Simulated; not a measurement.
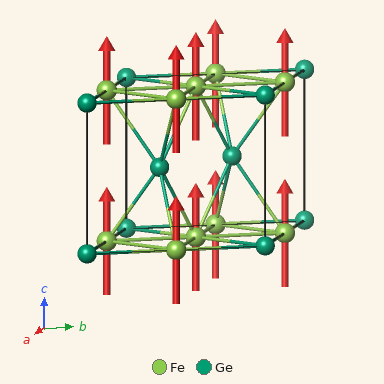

The image is a ball-and-stick drawing of a crystal, viewed slightly off an axis. Atoms at the boundary of the simulation cell (the box) are drawn once for each face, edge or corner they touch. Arrows are the site magnetic moments above 0.25 μB; longer means larger, and red and blue are up and down (without spin-orbit coupling the axis itself is arbitrary).

This is the state reached for FeGe. Method used: unnamed code, DFT PBE, scalar-relativistic, plane waves, PAW. It ran with plane-wave cutoff 420 eV, k-point mesh 12×12×10, Gaussian smearing of 0.1 eV, collinear spins.

**Classify the order and state the moments.**

Ferromagnetic (within this cell). Site moments: 3 Fe +1.4 μB. The net spin moment of the whole cell is 4.0 μB.

The initial geometry was a structure listed in the Materials Project. It was relaxed at fixed volume with DFT PBE, scalar-relativistic, plane waves, PAW.

At this level of theory the cell isn't at rest (compressed, at 5 GPa), so its distances can differ from those at equilibrium, the more so the softer the solid, and its magnetic state may change on relaxation.

The PBE fixed-volume relaxation behind this (6 atoms in its input) took 11 min (wall time) on one thread of Intel Xeon at 2.5 GHz (Skylake/Cascade Lake), with a peak memory of 1 GiB. The host was shared, so the time is rough. The program was a development build.
